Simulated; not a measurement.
## Single-point calculation, with input and output: SnPH5S (charge +1)

SnPH5S, charge +1, multiplicity 2, computed with UKS r2SCAN0-d3bjatm/def2-mTZVP.

Some settings of this run were made unusual or wrong on purpose. The geometry was changed on purpose from one at this level: PBE0-D4/def2-TZVP.

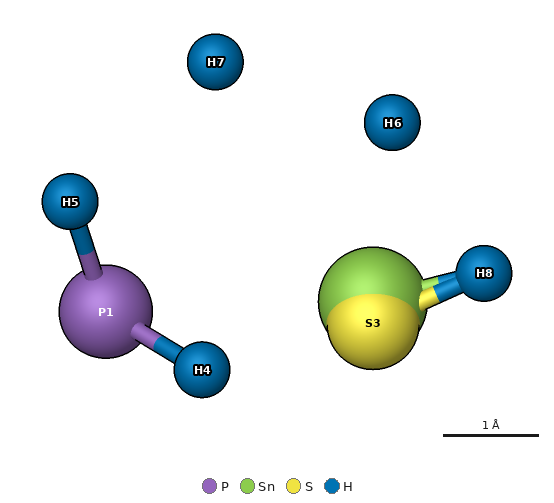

Figure 1. The input geometry (ball-and-stick view, seen at a tilt; atoms are numbered from 1 in the order of the input). Sticks mark near contacts.

## The input
```yaml
crystal:
  periodic: [false, false, false]
  atoms:
    - {symbol: P, position_ang: [-1.201863, 0.571575, -1.587541]}
    - {symbol: Sn, position_ang: [0.736029, -2.330016, 0.444798]}
    - {symbol: S, position_ang: [0.436029, -2.330016, 0.444798]}
    - {symbol: H, position_ang: [-2.246682, 0.532411, -0.540880]}
    - {symbol: H, position_ang: [-0.838030, 1.986065, -1.527400]}
    - {symbol: H, position_ang: [0.421821, 0.740024, 1.640950]}
    - {symbol: H, position_ang: [2.051755, 0.421811, -0.410035]}
    - {symbol: H, position_ang: [0.789545, -2.313562, 1.676616]}
basis:
  gaussian: {orbitals: def2-mTZVP}
total_charge: 1
magnetization: {spin_polarized: true, initial_magnetization: 1}
hamiltonian: {xc: {name: r2SCAN0}, dispersion: d3bjatm}
```

Run on 2 threads of AMD EPYC, 23 GiB of memory available, shared host.

Launch command:
```bash
dft run in.yaml --threads 2 --pin off --events-out ev --progress --plain --max-ram 4352MiB
```

## The program's output
```
Functional definition: r2SCAN0
  name "r2SCAN0"
  cite "Bursch, Neugebauer, Ehlert & Grimme, J. Chem. Phys. 156, 134105 (2022) doi:10.1063/5.0086040"
  cite "Furness, Kaplan, Ning, Perdew & Sun, J. Phys. Chem. Lett. 11, 8208 (2020) doi:10.1021/acs.jpclett.0c02405"
  cite "Furness, Kaplan, Ning, Perdew & Sun, J. Phys. Chem. Lett. 11, 9248 (2020) doi:10.1021/acs.jpclett.0c03077"
  parent r2scan
  parameter a = 0.25
  parameter k0 = 0.174
  parameter k1 = 0.065
  parameter a1 = 4.9479
  exchange = (1 - a)*r2scan_x(k0 = k0, k1 = k1, a1 = a1) + a*exact_x
  correlation = r2scan_c
990 factors; integrals over basis functions are off by at most 8.3e-4 eV
mean field evaluation 1: about -20169.3822 eV, gradient 8.0e1 eV
mean field evaluation 2: about -20144.1866 eV, gradient 1.0e2 eV
mean field evaluation 4: about -20181.2294 eV, gradient 3.3e1 eV
mean field evaluation 8: about -20196.2441 eV, gradient 2.2e0 eV
mean field evaluation 16: about -20198.2972 eV, gradient 1.7e0 eV
mean field evaluation 32: about -20193.3958 eV, gradient 3.3e1 eV
mean field evaluation 64: about -20198.2624 eV, gradient 6.4e-5 eV
mean field evaluation 96: about -20198.2624 eV, gradient 1.0e-3 eV
mean field evaluation 128: about -20198.2892 eV, gradient 1.1e0 eV
mean field evaluation 160: about -20198.1815 eV, gradient 8.8e-1 eV
a density is far from that of the atoms, so the factors are made again for it
1082 factors; integrals over basis functions are off by at most 2.2e-4 eV
mean field -20198.34811579 eV, -742.2756023234 hartree, gradient 2.4e-5 eV, S^2 2.190982; 0 other end points of the search recorded, 0 dependent functions left out
reference -20198.34813852 eV, -742.2756031584 hartree; 29, 28 occupied and 66, 67 virtual orbitals, 1082 factors
Total energy: -20198.43508862 eV, -742.2787985158 hartree
```

## What the run reported

- outcome: converged
- total energy: −20198.4351 eV
- mean-field energy: −20198.3481 eV
- dispersion energy: −0.0870 eV
- ⟨S²⟩: 2.191
- SCF solution under orbital rotations: stable
- wall time: 53 s (CPU time 1.7 min)
- peak memory: 0.44 GiB

## What went wrong

This input holds a deliberate fault: two atoms are placed far too close. The program still converged; that alone doesn't make its numbers results for the intended system. ⟨S²⟩ is 2.19 against 0.75 for a pure state: the solution is spin-contaminated.
